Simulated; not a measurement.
# V_F in LiF (Fm-3m), charge +1

Aim: the structure, spin and electronic states of V_F in LiF (Fm-3m) with charge +1. The model is a cell of 96 host atoms with 1 F taken out.

Method: plane-wave PAW DFT, PBEsol; relaxation and single points of a defect supercell at fixed charge in a uniform background.

## (1) The structure

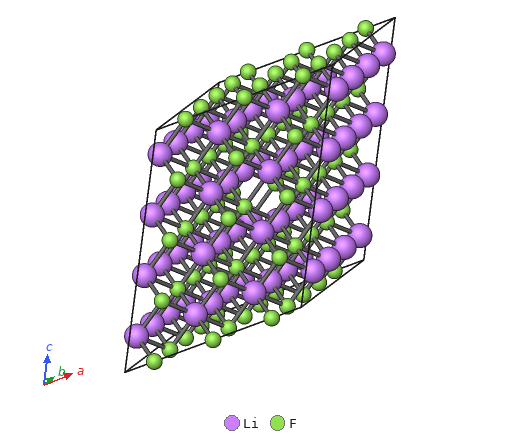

The cell as given, slightly off an axis (lithium purple, fluorine green). Some periodic images of atoms are drawn too.

The cell holds 95 atoms: 48 Li and 47 F. Cell: a = 8.499 Å, b = 11.332 Å, c = 11.332 Å, α = 60.0°, β = 60.0°, γ = 60.0°. It derives from LiF (space group Fm-3m). Nearest the centre at fractional (0.500, 0.625, 0.375): Li90 at 2.00 Å, Li60 at 2.00 Å, Li58 at 2.00 Å, Li52 at 2.00 Å, Li82 at 2.00 Å, Li84 at 2.00 Å, F59 at 2.83 Å, F28 at 2.83 Å. The cell carries charge +1.

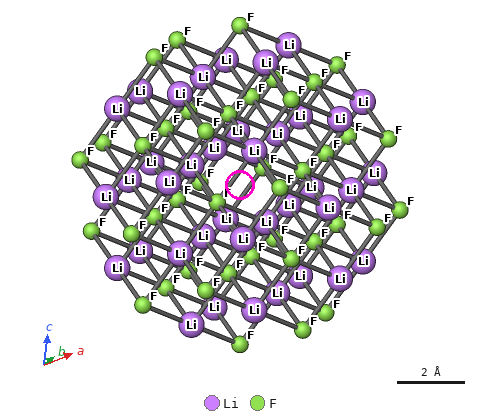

The atoms within 5 Å of the centre. A ring marks the centre wherever it is empty.

Screening for the image-charge correction: ε∞ = 2.09, ε0 = 9.46, from a response run on this crystal (DFPT, PBEsol) at that run's own cell.

The cell's shortest repeat is 8.5 Å.

## (2) Relaxation, PBEsol

Random displacements of about 0.05 Å break the site symmetry at the start, so that the relaxation can reach a distorted minimum if there is one. Forces are taken at one point at (¼, ¼, ¼). The cell holds 1 electron fewer than the neutral one, with a uniform background that keeps it neutral on the whole.

File qp1.relax/input.yaml:

```yaml
crystal:
  lattice:
    - [0.0, 6.00988155, 6.00988155]
    - [8.0131754, 0.0, 8.0131754]
    - [8.0131754, 8.0131754, 0.0]
  atoms:
    - { symbol: Li, position: [0.0, 0.0, 0.0] }
    - { symbol: F, position: [0.16666667, 0.125, 0.125] }
    - { symbol: Li, position: [0.0, 0.0, 0.25] }
[... 1 atom line left out ...]
    - { symbol: Li, position: [0.0, 0.0, 0.5] }
[... 5 atom lines left out ...]
    - { symbol: Li, position: [0.0, 0.25, 0.25] }
[... 1 atom line left out ...]
    - { symbol: Li, position: [0.0, 0.25, 0.5] }
    - { symbol: F, position: [0.16666667, 0.375, 0.625] }
[... 2 atom lines left out ...]
    - { symbol: Li, position: [0.0, 0.5, 0.0] }
[... 1 atom line left out ...]
    - { symbol: Li, position: [0.0, 0.5, 0.25] }
    - { symbol: F, position: [0.16666667, 0.625, 0.375] }
[... 1 atom line left out ...]
    - { symbol: F, position: [0.16666667, 0.625, 0.625] }
    - { symbol: Li, position: [0.0, 0.5, 0.75] }
[... 2 atom lines left out ...]
    - { symbol: F, position: [0.16666667, 0.875, 0.125] }
[... 1 atom line left out ...]
    - { symbol: F, position: [0.16666667, 0.875, 0.375] }
    - { symbol: Li, position: [0.0, 0.75, 0.5] }
    - { symbol: F, position: [0.16666667, 0.875, 0.625] }
[... 4 atom lines left out ...]
    - { symbol: Li, position: [0.33333333, 0.0, 0.25] }
[... 1 atom line left out ...]
    - { symbol: Li, position: [0.33333333, 0.0, 0.5] }
[... 6 atom lines left out ...]
    - { symbol: F, position: [0.5, 0.375, 0.375] }
    - { symbol: Li, position: [0.33333333, 0.25, 0.5] }
    - { symbol: F, position: [0.5, 0.375, 0.625] }
    - { symbol: Li, position: [0.33333333, 0.25, 0.75] }
[... 2 atom lines left out ...]
    - { symbol: F, position: [0.5, 0.625, 0.125] }
    - { symbol: Li, position: [0.33333333, 0.5, 0.25] }
    - { symbol: Li, position: [0.33333333, 0.5, 0.5] }
    - { symbol: F, position: [0.5, 0.625, 0.625] }
    - { symbol: Li, position: [0.33333333, 0.5, 0.75] }
[... 1 atom line left out ...]
    - { symbol: Li, position: [0.33333333, 0.75, 0.0] }
    - { symbol: F, position: [0.5, 0.875, 0.125] }
    - { symbol: Li, position: [0.33333333, 0.75, 0.25] }
    - { symbol: F, position: [0.5, 0.875, 0.375] }
    - { symbol: Li, position: [0.33333333, 0.75, 0.5] }
[... 1 atom line left out ...]
    - { symbol: Li, position: [0.33333333, 0.75, 0.75] }
[... 1 atom line left out ...]
    - { symbol: Li, position: [0.66666667, 0.0, 0.0] }
[... 8 atom lines left out ...]
    - { symbol: F, position: [0.83333333, 0.375, 0.125] }
[... 1 atom line left out ...]
    - { symbol: F, position: [0.83333333, 0.375, 0.375] }
    - { symbol: Li, position: [0.66666667, 0.25, 0.5] }
    - { symbol: F, position: [0.83333333, 0.375, 0.625] }
[... 3 atom lines left out ...]
    - { symbol: F, position: [0.83333333, 0.625, 0.125] }
    - { symbol: Li, position: [0.66666667, 0.5, 0.25] }
    - { symbol: F, position: [0.83333333, 0.625, 0.375] }
    - { symbol: Li, position: [0.66666667, 0.5, 0.5] }
[... 1 atom line left out ...]
    - { symbol: Li, position: [0.66666667, 0.5, 0.75] }
[... 1 atom line left out ...]
    - { symbol: Li, position: [0.66666667, 0.75, 0.0] }
    - { symbol: F, position: [0.83333333, 0.875, 0.125] }
    - { symbol: Li, position: [0.66666667, 0.75, 0.25] }
[... 1 atom line left out ...]
    - { symbol: Li, position: [0.66666667, 0.75, 0.5] }
[... 2 atom lines left out ...]
    - { symbol: F, position: [0.83333333, 0.875, 0.875] }
  host:
    repeats: [3, 4, 4]
    atoms:
      - { symbol: Li, position: [0.0, 0.0, 0.0] }
      - { symbol: F, position: [0.5, 0.5, 0.5] }
total_charge: 1
basis:
  ecutwfc: 420
  xc_grid: 2
hamiltonian:
  xc: pbesol
  pseudopotentials: { kind: paw, paw: { folder: soft_1 }, xc_functional: pbe }
kpoints:
  mp_grid: { grid: [1, 1, 1], shift: [0.25, 0.25, 0.25] }
scf:
  occupations: { method: fixed }
  max_iter: 60
output:
  forces: true
  charged_corrections:
    epsilon: 2.09
    static_epsilon: 9.46
    defect_position: [0.5, 0.625, 0.375]
relax:
  f_tol: 0.02
  max_steps: 80
  random_displacement: { amplitude: 0.05, seed: 1967 }
checkpoint:
  write: "../qp1.relax.run"
  compress: false
  write_wavefunctions: true
  write_every: 100000
```

Launch:

```console
> dft run input.yaml --threads 4 --pin off --max-ram 7536MiB --backend cpu --events-out ev --progress --plain --runs-dir out
```

Numbers of over 12 decimals in the logs are rounded to 6 here.

The program printed:

```text
[... repeated set-up lines and file paths are left out, and long positions are rounded to six places ...]
Engine: dft, aarch64-unknown-linux-gnu
Pseudopotentials: kind: paw
Pseudopotential: Li, paw, valence charge 3, recommended cutoff 420 eV (normal), soft_1/Li.paw
Pseudopotential: F, paw, valence charge 7, recommended cutoff 420 eV (normal), soft_1/F.paw
Functional definition: PBEsol
  exchange = pbesol_x
  correlation = pbesol_c
Crystal: 95 atoms, lattice volume = 771.801 Å³
Basis set: ecut = 420 eV, 15053 PW (Γ), exchange–correlation on 120×160×160 points (8 copies of the dense FFT grid, shifted against one another)
Bands: 331, of which v1, the nominal top of the filled ones, is band 236 counted from 1 (235 counted from 0)
Symmetry: 1 space group operations
k-points: 1
Non-local potential: Li, projectors of the file, l = 0: 3, l = 1: 2, l = 2: 1
Non-local potential: F, projectors of the file, l = 0: 2, l = 1: 2, l = 2: 1
PAW form: soft (Blöchl's): semilocal exchange-correlation on the pseudo side does not see the compensation charge
PAW frozen core: F, regenerated for the run's functional, and the local potential with it (the file was generated under x = pbe(κ = 0.804, μ = 0.219515), c = pbe(β = 0.066725))
PAW one-centre angular grid: Li, 110 points (default); XC on 64 Gauss nodes
PAW one-centre angular grid: F, 110 points (default); XC on 64 Gauss nodes
Initial density: superposition of atomic densities (chi_scale 0.1, normalization cell, long waves kept (reshape's long-wave potential 0.34 eV rms))
Initial wavefunctions: pseudopotential atomic-orbital guess
Functional: x = pbesol(κ = 0.804, μ = 0.123457), c = pbesol(β = 0.046)
SCF iter   1: F=—  HF=-47511.326646 eV  |F-HF|=—  |Δ(HF+E_count)|=         —  Δρ=6.23e-2  dr2=1.66e1  ethr=3.10e-3  ⟨swp⟩=4.0  Hψ=977  notcnv=0  defer=92
preconditioner: auto → Resta (q_TF=auto, 2.514 Å⁻¹)  ε∞=2.7  [insulator: Δε(μ)=4.462 eV  Ē_g=19.905 eV  n_scr=206 (ndim 8)  ℏωp=25.9 eV  f_vac=0.000  ε∞_Penn≈2.7]
SCF iter   2: F=—  HF=-47514.196428 eV  |F-HF|=—  |Δ(HF+E_count)|=    2.87e0  Δρ=3.41e-2  dr2=5.06e0  ethr=3.10e-3  ⟨swp⟩=2.0  Hψ=441  notcnv=0  defer=90
SCF iter   3: F=—  HF=-47515.788216 eV  |F-HF|=—  |Δ(HF+E_count)|=    1.59e0  Δρ=1.50e-2  dr2=9.75e-1  ethr=1.07e-3  ⟨swp⟩=3.0  Hψ=482  notcnv=0  defer=93
SCF iter   4: F=—  HF=-47515.663427 eV  |F-HF|=—  |Δ(HF+E_count)|=   1.25e-1  Δρ=2.04e-3  dr2=2.07e-2  ethr=2.07e-4  ⟨swp⟩=2.0  Hψ=420  notcnv=0  defer=93
SCF iter   5: F=—  HF=-47515.690908 eV  |F-HF|=—  |Δ(HF+E_count)|=   2.75e-2  Δρ=7.58e-4  dr2=2.81e-3  ethr=4.39e-6  ⟨swp⟩=3.0  Hψ=480  notcnv=0  defer=93
SCF iter   6: F=—  HF=-47515.691873 eV  |F-HF|=—  |Δ(HF+E_count)|=   9.65e-4  Δρ=2.50e-4  dr2=4.38e-4  ethr=5.94e-7  ⟨swp⟩=2.0  Hψ=517  notcnv=0  defer=93
SCF iter   7: F=—  HF=-47515.692158 eV  |F-HF|=—  |Δ(HF+E_count)|=   2.85e-4  Δρ=5.89e-5  dr2=5.45e-5  ethr=9.29e-8  ⟨swp⟩=2.0  Hψ=422  notcnv=0  defer=93
SCF iter   8: F=-47515.692243 eV  HF=-47515.692243 eV  |F-HF|=5.97e-7  |Δ(HF+E_count)|=   8.45e-5  Δρ=3.07e-5  dr2=5.73e-6  ethr=2.12e-9  ⟨swp⟩=4.0  Hψ=810  notcnv=0
SCF 1 converged in 8 iterations: F = -47515.692243 eV  dr2 = 5.73e-6
  greatest PAW one-centre occupation: 1.000 electrons in one spin orbital (limit 2), on the Li atom at site 4 (counted from 0), in its partial waves of l = 0
relax step   1: F+E_penalty+E_count = -47515.69224340 eV  Δ(F+E_penalty+E_count) = +0.000e0 eV  max|allowed force component| = 1.631e0 eV/Å  Δτ_max = 0.0000 Å  (8 SCF iters, dr2 threshold 1.00e-5 eV, accepted)
[... the SCF cycles and remarks between the steps are left out from here to the last step ...]
relax step   2: F+E_penalty+E_count = -47517.03343543 eV  Δ(F+E_penalty+E_count) = -1.341e0 eV  max|allowed force component| = 5.290e-1 eV/Å  Δτ_max = 0.1690 Å  (6 SCF iters, dr2 threshold 1.00e-4 eV, accepted)
relax step   3: F+E_penalty+E_count = -47517.48270045 eV  Δ(F+E_penalty+E_count) = -4.493e-1 eV  max|allowed force component| = 2.307e-2 eV/Å  Δτ_max = 0.0798 Å  (6 SCF iters, dr2 threshold 1.75e-5 eV, accepted)
relax step   4: F+E_penalty+E_count = -47517.48270338 eV  Δ(F+E_penalty+E_count) = -2.927e-6 eV  max|allowed force component| = 2.312e-2 eV/Å  Δτ_max = 0.0000 Å  (4 SCF iters, accepted)
SCF iter   1: F=—  HF=-47517.482692 eV  |F-HF|=—  |Δ(HF+E_count)|=         —  Δρ=5.33e-4  dr2=8.36e-4  ethr=1.98e-6  ⟨swp⟩=4.0  Hψ=583  notcnv=0  defer=93
SCF iter   2: F=—  HF=-47517.482967 eV  |F-HF|=—  |Δ(HF+E_count)|=   2.75e-4  Δρ=2.82e-4  dr2=2.66e-4  ethr=1.77e-7  ⟨swp⟩=1.0  Hψ=339  notcnv=0  defer=88
SCF iter   3: F=—  HF=-47517.483088 eV  |F-HF|=—  |Δ(HF+E_count)|=   1.22e-4  Δρ=4.00e-5  dr2=7.38e-6  ethr=5.64e-8  ⟨swp⟩=3.0  Hψ=480  notcnv=0  defer=88
SCF iter   4: F=—  HF=-47517.483790 eV  |F-HF|=—  |Δ(HF+E_count)|=   7.02e-4  Δρ=1.55e-5  dr2=9.32e-7  ethr=1.56e-9  ⟨swp⟩=2.0  Hψ=473  notcnv=0  defer=88
SCF iter   5: F=-47517.483791 eV  HF=-47517.483791 eV  |F-HF|=6.47e-8  |Δ(HF+E_count)|=   4.93e-7  Δρ=4.09e-6  dr2=8.05e-8  ethr=2.12e-11  ⟨swp⟩=2.0  Hψ=955  notcnv=0
SCF 5 converged in 5 iterations: F = -47517.483791 eV  dr2 = 8.05e-8
relax step   5: F+E_penalty+E_count = -47517.48379062 eV  Δ(F+E_penalty+E_count) = -1.087e-3 eV  max|allowed force component| = 6.589e-4 eV/Å  Δτ_max = 0.0063 Å  (5 SCF iters, accepted)
NSCF: frozen V_eff on 1 k-points
the band table was solved once a step of the walk had ended and its energy, with any forces and stress, was formed, with the checks that follow a solve (1486 applications of the Hamiltonian). They found nothing against the state; [...]
SCF converged after 5 iterations
Free energy (F): -47517.483791 eV
Harris-Foulkes:  -47517.483791 eV  (|F-HF|=6.47e-8)
Internal energy: -47517.483791 eV  (E = F + TS)
E sigma→0 (E₀):  -47517.483791 eV
Fermi energy:    0.912351 eV
--- Per-component energies (eV) ---
  E_band       = -5582.630517
  E_kinetic    = 10144.075964
  E_local      = -31204.512107  (includes V_loc(G=0)·N_el)
  E_nonlocal   = 3181.550743
  E_hartree    = 10863.421655
  E_xc         = -4036.754349
  E_vxc        = -5214.833831  (∫ρ·V_xc dr)
  E_paw        = -10404.011643  (= ΣΔE_a)
  E_vpaw       = -4215.790944  (= ΣTr[D̂ρ^β])
  E_aug_tail   = 0.046392  (compensation charges beyond the density's cutoff)
  E_ewald      = -26063.295250
  E_core_change = 1.994805  (= ΣΔE_core)
  E_smearing   = -0.000000  (= −TS)
  E_closure    = 0.000000  (closes the sum)
  E_deformation_potential = 15.665606  (in the stress; not in F)
  Σ components = -47517.483791   (vs F -47517.483791, Δ=0.00e0)
--- Forces (eV/Å), atoms counted from 1 ---
  atom   1  Li     0.00008373     0.00003678    -0.00012490
  atom   2  F      0.00021808    -0.00006064     0.00008042
  [... 25 atoms left out ...]
  atom  28  F      0.00025883    -0.00048190     0.00002896
  [... 17 atoms left out ...]
  atom  46  F      0.00006481     0.00006927     0.00001478
  [... 5 atoms left out ...]
  atom  52  Li    -0.00005024     0.00003223    -0.00027560
  [... 4 atoms left out ...]
  atom  57  F      0.00010772    -0.00020996     0.00006041
  atom  58  Li     0.00005393    -0.00006944    -0.00017987
  atom  59  F      0.00030199     0.00018297     0.00009576
  atom  60  Li    -0.00007416    -0.00005621     0.00021564
  [... 21 atoms left out ...]
  atom  82  Li     0.00004158     0.00008766    -0.00000730
  [... 1 atom left out ...]
  atom  84  Li    -0.00019841    -0.00002740     0.00034871
  [... 5 atoms left out ...]
  atom  90  Li     0.00001668     0.00019968    -0.00015639
  [... 5 atoms left out ...]
  max |Σ_I F_I| component: 5.04e-5 eV/Å
--- Charged-cell corrections in eV (Makov–Payne, q = +1.000 e, ε = 9.460) ---
  F (periodic)     = -47517.483791  (uncorrected; the corrections below are reported, never added to it)
  E_corr1          = +0.236387  (monopole, q²α_M/2εL)
  F Makov-Payne    = -47517.247404  (F + E_corr1; no measured alignment; for a localised charge, not one spread in a band: unchecked)
  no potential alignment in this run, which stands beside a crystal: run the host's input off dft write-host-input, and read the two finished runs by dft place-levels (neither reads a slab, a wire or a sheet, whose cell leaves a vacuum)
--- Band table (eV) ---
  k-point 0: bands = ["-39.4174", "-39.4113", "-39.4109", "-39.4065", [... 323 left out ...] "18.6685", "18.7056", "18.7652", "18.7784"]
--- Relaxed structure (5 steps of the walk, 5 accepted, 0 SCFs on fresh bases) ---
  F+E_penalty+E_count = -47517.48379062 eV   max|allowed force component| = 6.589e-4 eV/Å
  atoms:
    - { symbol: Li, position: [-1.5216688580765728e-5, 0.002092, -0.002063] }
    - { symbol: F, position: [0.168366, 0.123343, 0.125001] }
    [... 25 atoms left out ...]
    - { symbol: F, position: [0.174657, 0.869032, 0.374804] }
    [... 17 atoms left out ...]
    - { symbol: F, position: [0.499946, 0.381886, 0.618153] }
    [... 5 atoms left out ...]
    - { symbol: Li, position: [0.316411, 0.487244, 0.512863] }
    [... 4 atoms left out ...]
    - { symbol: F, position: [0.499983, 0.868804, 0.131225] }
    - { symbol: Li, position: [0.316432, 0.763533, 0.236569] }
    - { symbol: F, position: [0.499986, 0.869156, 0.374860] }
    - { symbol: Li, position: [0.315083, 0.763679, 0.513032] }
    [... 21 atoms left out ...]
    - { symbol: Li, position: [0.684820, 0.487021, 0.236349] }
    [... 1 atom left out ...]
    - { symbol: Li, position: [0.683478, 0.487169, 0.512819] }
    [... 5 atoms left out ...]
    - { symbol: Li, position: [0.683520, 0.763473, 0.236494] }
    [... 5 atoms left out ...]
```

It took 57 s on 4 threads of Arm Neoverse V1, shared host; peak memory 1.8 GiB; 3.6 min of CPU time.

Step by step:

| step | energy less that of the first step (eV) | largest force component (eV/Å) |
| --- | --- | --- |
| 1 | 0.0000 | 1.6307 |
| 2 | -1.3412 | 0.5290 |
| 3 | -1.7905 | 0.0231 |
| 4 | -1.7905 | 0.0231 |
| 5 | -1.7915 | 0.0007 |

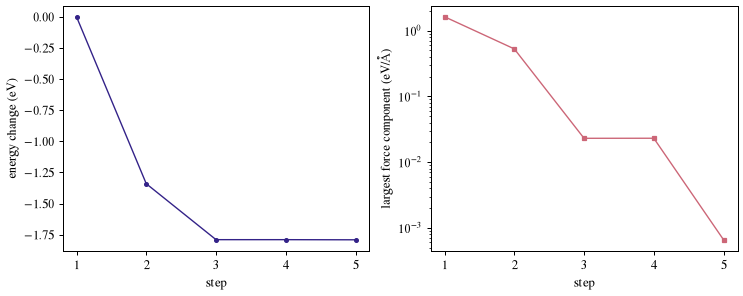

Energy and largest force along the relaxation.

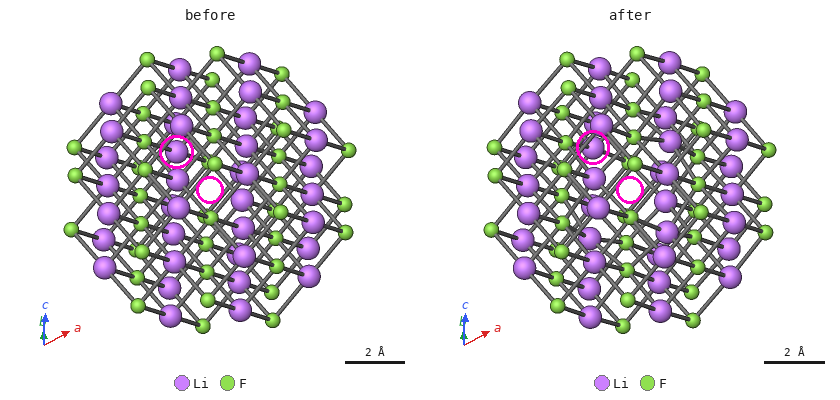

Before and after: the atoms that start within 5 Å of the centre. Li60, which moves most, is ringed if it is among them. A ring with no atom in it marks the empty centre.

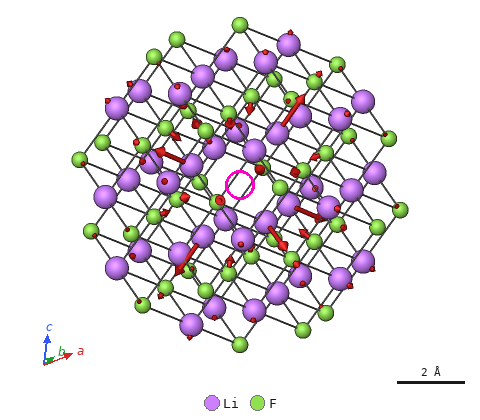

Displacements in the relaxation from the typed sites near the centre, exaggerated, the mean shift taken out; the longest in the cell stands for 0.21 Å. A ring marks the centre wherever it is empty.

The atoms that moved most (Å, from the sites as typed, ahead of the random displacement, the mean shift of all atoms taken out):

| atom | dx | dy | dz | length |
| --- | --- | --- | --- | --- |
| Li60 | 0.214 | -0.003 | -0.003 | 0.214 |
| Li82 | -0.214 | 0.002 | 0.003 | 0.214 |
| Li90 | -0.001 | -0.004 | 0.207 | 0.207 |
| Li52 | 0.001 | 0.004 | -0.207 | 0.207 |
| Li84 | 0.000 | 0.206 | -0.004 | 0.207 |
| Li58 | 0.001 | -0.206 | 0.004 | 0.207 |
| F57 | 0.000 | 0.053 | -0.052 | 0.074 |
| F46 | 0.000 | -0.052 | 0.052 | 0.074 |

The largest force component ends at 0.0007 eV/Å, within the tolerance of 0.02 eV/Å. The energy fell by 1.79 eV, counted from the randomly displaced start.

The atoms nearest to the centre after the run:

| atom | distance (Å) |
| --- | --- |
| Li84 | 2.207 |
| Li52 | 2.207 |
| Li58 | 2.213 |
| Li90 | 2.213 |
| Li82 | 2.217 |
| Li60 | 2.217 |
| F46 | 2.755 |
| F75 | 2.761 |
| F22 | 2.762 |
| F44 | 2.762 |
| F53 | 2.762 |
| F57 | 2.763 |
| F81 | 2.765 |
| F28 | 2.765 |
| F50 | 2.766 |
| F59 | 2.766 |

[end of part 1 of 2]

[Logs are printed without paths, hosts, clocks, repeated set-up lines and the standing remarks that a program may print on its own settings, such as how far it seeks lower states.]

[Hosts, paths, dates, database ids (printed as entryN), source tags and the programs' standing remarks are cut or masked in the printed files.]

[A defect's name tells the site on which it was built; relaxed atoms can leave that site.]

[For some hosts the program warned that the k-mesh of the response run may be too coarse for force constants and the static dielectric constant; such warnings are not shown here.]
